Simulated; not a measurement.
# Neighbours in SrAs₂O₆, shell by shell

SrAs₂O₆, hexagonal, space group P6₃/mcm (No. 193); a = 4.882 Å and c = 10.863 Å. The picture shows the structure after relaxing cell and atoms with PBEsol.

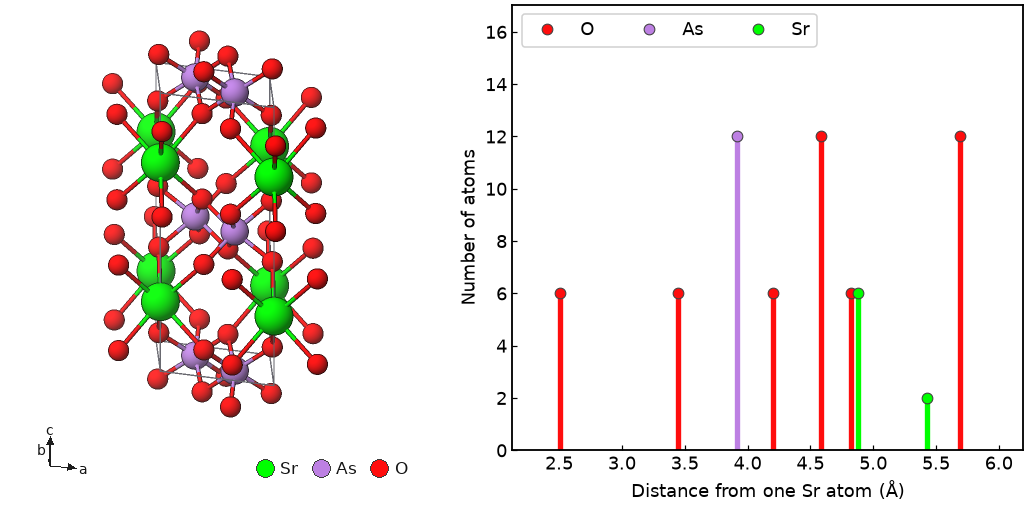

Counting outward from one Sr, the atoms come in shells: 6 O at 2.50 Å, 6 O at 3.45 Å, 12 As at 3.91 Å and 6 O at 4.20 Å. These are the distances at which a pair distribution function of the crystal peaks. The nearest other Sr atoms lie 4.88 Å away, 1.95 times as far as the first shell.

```
distance (Å)  element  atoms
       2.504        O      6
       3.446        O      6
       3.914       As     12
       4.200        O      6
       4.582        O     12
       4.822        O      6
       4.882       Sr      6
       5.432       Sr      2
       5.689        O     12
```

Whether SrAs₂O₆ takes this structure at room conditions isn't tested here.

Measured cost: 32 s on 4 threads of Arm Neoverse N1, shared host (cell relaxation, PBEsol, SrAs2O6, 18 atoms, k-mesh 6×6×3, cutoff 420 eV).
